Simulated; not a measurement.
**From HSE06 to G0W0: PtSe2 (1T monolayer)**

How far does one-shot GW move the HSE06 gap of PtSe2 (1T monolayer)?

Program: the unnamed code. Level of theory: HSE06, then G0W0 on it, plane waves, PAW. Results are calculated unless marked as measured.

**What was measured.**

- Gap 1.9 ± 0.05 eV: quasiparticle gap from STS, domains aligned with graphene; scanning tunneling spectroscopy; 8.5 K; monolayer (MBE-grown monolayer on epitaxial bilayer graphene, twist angle near 0 deg) on bilayer graphene on SiC(0001) (“Angular dependence of the interlayer coupling at the interface between two dimensional materials 1T-PtSe2 and graphene”, 2023, arxiv:2311.08165).

- Gap 2 ± 0.1 eV: quasiparticle gap of the first layer from STS; scanning tunnelling spectroscopy; 77 K; monolayer (MBE-grown first layer on HOPG) on HOPG (“Precise Layer-Dependent Electronic Structure of MBE-Grown PtSe2”, 2021, arxiv:2105.03334).

- Gap 1.95 ± 0.05 eV: quasiparticle gap of 1 ML from STS, average over islands; scanning tunnelling spectroscopy; monolayer (MBE-grown monolayer islands on bilayer graphene) on bilayer graphene on SiC(0001) (“Atomic-layer controlled THz Spintronic emission from Epitaxially grown Two dimensional PtSe2/ferromagnet heterostructures”, 2023, arxiv:2305.06895).

### 1. The structure

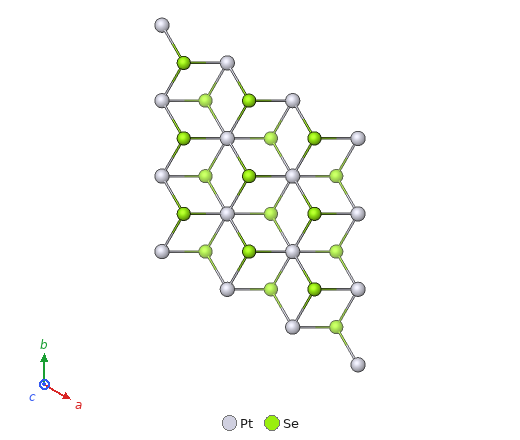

The starting structure, seen from above (platinum light grey, selenium green). 3×3×1 cells are drawn. Some periodic images of atoms are drawn too.

The cell holds 3 atoms: 1 Pt and 2 Se. Cell: a = 3.750 Å, b = 3.750 Å, c = 28.400 Å, α = 90.0°, β = 90.0°, γ = 120.0°. Vacuum lies along c.

The structure was relaxed with PBE. The runs that relaxed it are not among those shown. Spin-orbit coupling is left out unless a step names it. The default PAW set here is soft_2. Its files were made with PBE. The Coulomb interaction is cut off across the vacuum.

### 2. HSE06 levels on the mesh and at the corners of the zone

HSE06 mixes in a quarter of exact exchange at short range. Exchange couples all pairs of k points, which makes a full band path dear, so levels are read on the mesh and at chosen points.

This step: DFT, HSE06, plane waves, PAW.

input.yaml reads:

```yaml
crystal:
  lattice:
    - [3.7504907858, 0.0, 0.0]
    - [-1.8752453929, 3.2480202972, 0.0]
    - [0.0, 0.0, 28.4]
  atoms:
    - { symbol: Pt, position: [0.0, 0.0, 0.5] }
    - { symbol: Se, position: [0.3333333333, 0.6666666667, 0.5459659458] }
    - { symbol: Se, position: [0.6666666667, 0.3333333333, 0.4540340542] }
  periodic: [true, true, false]
kpoints:
  mp_grid: { grid: [6, 6, 1] }
  band_path:
    path:
      - [0.0, 0.0, 0.0]
      - [0.5, 0.0, 0.0]
      - [0.3333333333, 0.3333333333, 0.0]
      - [0.1333333333, 0.1333333333, 0.0]
      - [0.25, 0.0, 0.0]
      - [0.2, 0.0, 0.0]
    npoints: 1
hamiltonian:
  xc: hse06
scf:
  occupations: { method: fixed }
  n_extra_bands: 5
  convergence: { dr2_threshold: 1.0e-10 }
output:
  eigenvalues: true
```

The run is started by

```console
$ dft run input.yaml --threads 3 --pin off --max-ram 92160MiB --backend cuda --events-out ev --progress --plain --runs-dir out --devices 1 --max-vram 13GiB
```

Numbers of over 12 decimals in the logs are rounded to 6 here.

The program printed:

```text
scf.n_extra_bands = 5 over 25 filled bands (N_el = 50.0): the run solves 30 bands
GPUs: using 1 of 1 available (devices: 1).
Engine: dft, x86_64-unknown-linux-gnu
Pseudopotentials: kind: paw
Pseudopotential: Pt, paw, valence charge 18, recommended cutoff 420 eV (normal), Pt.paw
Pseudopotential: Se, paw, valence charge 16, recommended cutoff 420 eV (normal), Se.paw
Functional definition: HSE06
  parameter a = 0.25
  parameter omega = 0.11/bohr
  exchange = pbe_x - a*pbe_x_sr(omega) + a*exact_x_sr(omega)
  correlation = pbe_c
davidson cushion auto → on  (no smearing: the cushion is to keep the highest requested band from converging to the state above it; pin scf.eigensolver.cushion to override)
device memory: the entry about to start is reckoned to put 3.0 GiB on a device that reports 48.2 GiB free (of which the cap on the GPU budget leaves the run 13.0 GiB)
GPU FFT provider: cuFFT
GPU libraries: cuBLAS 13.8.2, cuFFT 12.4.0, cuSOLVER 12.3.4
Crystal: 3 atoms, lattice volume = 345.959 Å³
Basis set: ecut = 420 eV, 6803 PW (Γ)
Bands: 30, of which v1, the nominal top of the filled ones, is band 25 counted from 1 (24 counted from 0)
Symmetry: 12 space group operations
Space group: P-3m1 (ITA 164), of the structure as read, at distance tolerance 7.0e-5 Å
k-points: 7 of 36
Non-local potential: Pt, projectors of the file, l = 0: 3, l = 1: 2, l = 2: 2, l = 3: 1
Non-local potential: Se, projectors of the file, l = 0: 2, l = 1: 2, l = 2: 3, l = 3: 1
PAW form: soft (Blöchl's): semilocal exchange-correlation on the pseudo side does not see the compensation charge
PAW frozen core: Pt, regenerated for the run's functional, and the local potential with it (the file was generated under x = pbe(κ = 0.804, μ = 0.219515), c = pbe(β = 0.066725))
PAW frozen core: Se, regenerated for the run's functional, and the local potential with it (the file was generated under x = pbe(κ = 0.804, μ = 0.219515), c = pbe(β = 0.066725))
PAW one-centre angular grid: Pt, 590 points (default); XC on 64 Gauss nodes
PAW one-centre angular grid: Se, 590 points (default); XC on 64 Gauss nodes
Initial density: superposition of atomic densities (neutral atoms: chi_scale 0, normalization atom), corrected by the library's trained network
Initial wavefunctions: pseudopotential atomic-orbital guess
GPU buffer pool allocated for 139968 grid points (all kernels)
GPU transforms: local potential and band sums: pruned to the plane-wave sphere, on 25×25×192
Functional: x = pbe(κ = 0.804, μ = 0.219515), c = pbe(β = 0.066725), warm-up for x = pbe(κ = 0.804, μ = 0.219515) + 0.25 (exact − pbe) at short range (hse, ω = 0.207870 Å⁻¹), c = pbe(β = 0.066725); HSE06 as pw.x's `hse` composes it (authors' and Libxc's form: `xc: wpbeh`)
SCF iter   1: F=—  HF=-23462.367167 eV  |F-HF|=—  |Δ(HF+E_count)|=         —  Δρ=2.45e-3  dr2=2.60e-2  ethr=1.77e-3  ⟨swp⟩=17.3  Hψ=1062  notcnv=0
preconditioner: auto → none  [insulator: Δε(μ)=1.709 eV  Ē_g=9.278 eV  n_scr=34 (ndim 8)  ℏωp=9.4 eV  f_vac=0.782]
SCF iter   2: F=—  HF=-23462.373577 eV  |F-HF|=—  |Δ(HF+E_count)|=   6.41e-3  Δρ=2.74e-3  dr2=5.61e-2  ethr=5.21e-5  ⟨swp⟩=5.4  Hψ=650  notcnv=0  defer=4
iter 3 solved again at ethr=1.52e-6 eV; its pass at ethr=5.21e-5 eV (dr2=7.60e-4 eV) is discarded
SCF iter   3: F=—  HF=-23462.363882 eV  |F-HF|=—  |Δ(HF+E_count)|=   9.69e-3  Δρ=4.63e-4  dr2=7.71e-4  ethr=1.52e-6  ⟨swp⟩=4.0  Hψ=1074  notcnv=0
SCF iter   4: F=-23462.364005 eV  HF=-23462.363965 eV  |F-HF|=4.05e-5  |Δ(HF+E_count)|=   8.28e-5  Δρ=1.22e-4  dr2=2.50e-5  ethr=1.52e-6  ⟨swp⟩=5.1  Hψ=551  notcnv=0  defer=8
SCF 1 stopped early in 4 iterations: F = -23462.364005 eV  dr2 = 2.50e-5
  greatest PAW one-centre occupation: 1.000 electrons in one spin orbital (limit 2), on the Pt atom at site 0 (counted from 0), in its partial waves of l = 0
device memory: the entry about to start is reckoned to put 3.6 GiB on a device that reports 45.8 GiB free (of which the cap on the GPU budget leaves the run 13.0 GiB)
GPU FFT provider: cuFFT
GPU libraries: cuBLAS 13.8.2, cuFFT 12.4.0, cuSOLVER 12.3.4
Initial density: handed on by an earlier stage of this run
Initial wavefunctions: those handed on with the density
GPU buffer pool allocated for 139968 grid points (all kernels)
GPU transforms: local potential and band sums: pruned to the plane-wave sphere, on 25×25×192
Functional: x = pbe(κ = 0.804, μ = 0.219515) + 0.25 (exact − pbe) at short range (hse, ω = 0.207870 Å⁻¹), c = pbe(β = 0.066725); HSE06 as pw.x's `hse` composes it (authors' and Libxc's form: `xc: wpbeh`)
Exchange kernel: α = 0.2500, screened, ω = 0.2079 Å⁻¹, Wigner–Seitz truncation, v(0) = 1046.5552 eV·Å³, q-mesh 6×6×1, nearest image of the exchange supercell L = 22.50 Å, pair-density grid 18×18×125, without the augmentation charges, whose exchange is taken in its separable form by FFT convolution over the k-point mesh (sized by the pseudopotential files, 24×24×192 at the most), smooth part of the exact exchange by density-matrix convolution in up to 7.02 GiB of GPU memory as planned if the GPU has room (build and FFT work areas not counted)
Frozen-core exchange: fock
SCF iter   1: F=—  HF=-23467.571559 eV  |F-HF|=—  |Δ(HF+E_count)|=         —  Δρ=2.92e-3  dr2=1.16e-2  ethr=5.00e-7  ⟨swp⟩=13.4  Hψ=1231  notcnv=0
preconditioner: auto → none  [insulator: Δε(μ)=2.165 eV  Ē_g=10.658 eV  n_scr=34 (ndim 8)  ℏωp=9.4 eV  f_vac=0.782]
SCF iter   2: F=—  HF=-23467.561513 eV  |F-HF|=—  |Δ(HF+E_count)|=   1.00e-2  Δρ=1.39e-3  dr2=2.58e-3  ethr=5.00e-7  ⟨swp⟩=4.9  Hψ=854  notcnv=0
SCF iter   3: F=—  HF=-23467.561032 eV  |F-HF|=—  |Δ(HF+E_count)|=   4.81e-4  Δρ=3.99e-4  dr2=1.52e-3  ethr=5.00e-7  ⟨swp⟩=4.1  Hψ=687  notcnv=0
SCF iter   4: F=—  HF=-23467.575335 eV  |F-HF|=—  |Δ(HF+E_count)|=   1.43e-2  Δρ=5.55e-4  dr2=4.19e-4  ethr=3.12e-7  ⟨swp⟩=6.0  Hψ=879  notcnv=0  defer=4
SCF iter   5: F=—  HF=-23467.575213 eV  |F-HF|=—  |Δ(HF+E_count)|=   1.22e-4  Δρ=8.26e-5  dr2=6.45e-5  ethr=3.12e-7  ⟨swp⟩=3.1  Hψ=611  notcnv=0
SCF iter   6: F=—  HF=-23467.575591 eV  |F-HF|=—  |Δ(HF+E_count)|=   3.78e-4  Δρ=1.07e-4  dr2=1.87e-5  ethr=1.77e-8  ⟨swp⟩=5.9  Hψ=801  notcnv=0  defer=2
SCF iter   7: F=-23467.575586 eV  HF=-23467.575586 eV  |F-HF|=1.29e-7  |Δ(HF+E_count)|=   4.52e-6  Δρ=6.19e-6  dr2=2.13e-6  ethr=1.77e-8  ⟨swp⟩=3.0  Hψ=538  notcnv=0
SCF 2 stopped early in 7 iterations: F = -23467.575586 eV  dr2 = 2.13e-6
hybrid outer 1: dexx = +1.760e-2 eV, tail = 1.75e-4 eV
GPU FFT provider: cuFFT
GPU libraries: cuBLAS 13.8.2, cuFFT 12.4.0, cuSOLVER 12.3.4
GPU buffer pool allocated for 139968 grid points (all kernels)
GPU transforms: local potential and band sums: pruned to the plane-wave sphere, on 25×25×192
Exchange kernel: α = 0.2500, screened, ω = 0.2079 Å⁻¹, Wigner–Seitz truncation, v(0) = 1046.5552 eV·Å³, q-mesh 6×6×1, nearest image of the exchange supercell L = 22.50 Å, pair-density grid 18×18×125, without the augmentation charges, whose exchange is taken in its separable form by FFT convolution over the k-point mesh (sized by the pseudopotential files, 24×24×192 at the most), smooth part of the exact exchange by density-matrix convolution in up to 7.02 GiB of GPU memory as planned if the GPU has room (build and FFT work areas not counted)
Frozen-core exchange: fock
SCF iter   1: F=—  HF=-23467.576137 eV  |F-HF|=—  |Δ(HF+E_count)|=         —  Δρ=4.94e-5  dr2=2.22e-6  ethr=1.75e-6  ⟨swp⟩=3.3  Hψ=477  notcnv=0
preconditioner: auto → none  [insulator: Δε(μ)=2.229 eV  Ē_g=10.673 eV  n_scr=34 (ndim 8)  ℏωp=9.4 eV  f_vac=0.782]
SCF iter   2: F=—  HF=-23467.576142 eV  |F-HF|=—  |Δ(HF+E_count)|=   4.94e-6  Δρ=2.01e-5  dr2=5.30e-7  ethr=3.91e-9  ⟨swp⟩=5.4  Hψ=838  notcnv=0  defer=2
SCF iter   3: F=—  HF=-23467.576142 eV  |F-HF|=—  |Δ(HF+E_count)|=   1.35e-7  Δρ=6.80e-6  dr2=7.50e-8  ethr=8.15e-10  ⟨swp⟩=3.3  Hψ=485  notcnv=0
SCF iter   4: F=—  HF=-23467.576142 eV  |F-HF|=—  |Δ(HF+E_count)|=   3.08e-7  Δρ=2.08e-6  dr2=1.22e-8  ethr=8.99e-11  ⟨swp⟩=5.6  Hψ=728  notcnv=0  defer=4
SCF iter   5: F=—  HF=-23467.576142 eV  |F-HF|=—  |Δ(HF+E_count)|=   4.27e-9  Δρ=3.65e-7  dr2=2.23e-9  ethr=2.22e-11  ⟨swp⟩=3.9  Hψ=637  notcnv=0  defer=1
SCF iter   6: F=—  HF=-23467.576142 eV  |F-HF|=—  |Δ(HF+E_count)|=   6.46e-9  Δρ=4.23e-7  dr2=2.81e-10  ethr=2.91e-12  ⟨swp⟩=5.9  Hψ=658  notcnv=0  defer=7
SCF iter   7: F=-23467.576142 eV  HF=-23467.576142 eV  |F-HF|=1.82e-11  |Δ(HF+E_count)|=  1.75e-10  Δρ=3.37e-8  dr2=8.85e-11  ethr=1.67e-12 (applied; sched 1.00e-12)  ⟨swp⟩=3.0  Hψ=473  notcnv=0
SCF 3 converged in 7 iterations: F = -23467.576142 eV  dr2 = 8.85e-11
hybrid outer 2: dexx = +3.223e-6 eV, tail = 9.51e-8 eV, Δε = 3.50e-3 eV (about 1.33e-4 eV left of the loop's levels)
device memory: the entry about to start is reckoned to put 1.2 GiB on a device that reports 37.7 GiB free (of which the cap on the GPU budget leaves the run 13.0 GiB)
NSCF: frozen V_eff on 6 k-points
hybrid SCF converged: 2 outer / 14 inner (+4 warm-up), last move |dexx| = 3.22e-6 eV, tail = 9.51e-8 eV
Stability not checked: this state was not tested for a lower state beside it, because the functional holds exact exchange (a hybrid, or Hartree-Fock), whose exchange loop this test does not read (fock_operator; see scf.lower_state_search)
Free energy (F): -23467.576143 eV
Frozen-core exchange: fock
Harris-Foulkes:  -23467.576143 eV  (|F-HF|=1.82e-11)
Internal energy: -23467.576143 eV  (E = F + TS)
E sigma→0 (E₀):  -23467.576143 eV
Fermi energy:    -6.211783 eV
--- Per-component energies (eV) ---
  E_band       = -1990.014621
  E_kinetic    = 869.641345
  E_local      = -114066.030124  (includes V_loc(G=0)·N_el)
  E_nonlocal   = -990.699306
  E_hartree    = 56343.846917
  E_xc         = -374.734527
  E_vxc        = -395.345827  (∫ρ·V_xc dr)
  E_exx        = -200.020836  (= α·E_x^exact, valence–valence)
  E_paw        = -13172.848762  (= ΣΔE_a)
  E_vpaw       = 304.766984  (= ΣTr[D̂ρ^β])
  E_aug_tail   = -0.001007  (compensation charges beyond the density's cutoff)
  E_ewald      = 48127.439908
  E_core_change = -4.169753  (= ΣΔE_core)
  E_smearing   = -0.000000  (= −TS)
  E_closure    = -0.000000  (closes the sum)
  Σ components = -23467.576143   (vs F -23467.576143, Δ=3.64e-12)
--- Band table (eV; the first three rows and the last of 7) ---
  k-point 0: bands = [... 21 lower, -7.8821, -6.7541, -6.2118, -6.2118, -2.5976, -2.5976, -0.9152, -0.3202, ... 1 higher]
  k-point 1: bands = [... 21 lower, -8.5829, -6.6307, -6.3831, -6.3520, -3.9827, -2.8969, -0.1839, 0.0692, ... 1 higher]
  k-point 2: bands = [... 21 lower, -9.0100, -7.8917, -7.2983, -6.8912, -3.8257, -2.9263, -0.3592, 1.0531, ... 1 higher]
  k-point 6: bands = [... 21 lower, -9.5616, -8.5836, -7.6343, -7.6343, -3.7554, -3.7554, 0.9106, 2.8109, ... 1 higher]
  the weakly bound empty levels are not read free of the cell's end (exact_exchange)
```

Run time: 38 s. Hardware: 1 × NVIDIA H100 80GB HBM3 (shared by 6 runs) with 3 threads of AMD EPYC 7R13 (Zen 3), shared host; peak memory 1.6 GiB; 45 s of CPU time.

The column dr2 measures how far the density is from self-consistency, as an energy; F and HF (Harris–Foulkes) agree once it is small.

This step gave:

| Property | Result |
| --- | --- |
| gap | 1.968 eV |
| valence top at | Γ |
| conduction bottom at | k = (0.250, 0.000, 0.000) |
| least direct gap | 2.127 eV |
| cell height | 28.40 Å |
| thickness between outer atoms | 2.611 Å |
| ionisation potential (top face) | 6.212 eV |
| electron affinity (top face) | 4.243 eV |
| exact-exchange fraction | 0.25 |

The gap is indirect, with the least direct gap 0.16 eV higher.

(Part 1 of 2 ends here.)

[Paths, hosts, dates, memory and timing lines, banners, echoed tables and standing remarks are left out of the program output.]

[Logs are printed without paths, hosts, clocks, repeated set-up lines and the standing remarks that a program may print on its own settings, such as how far it seeks lower states.]

[Runs of the session that timed out or met a known fault of the program may be left out.]

[Cells called generated may have been cut or substituted from an entry of the Crystallography Open Database or the Materials Project.]

[Hosts, paths, dates, database ids (printed as entryN), source tags and the programs' standing remarks are cut or masked in the printed files.]
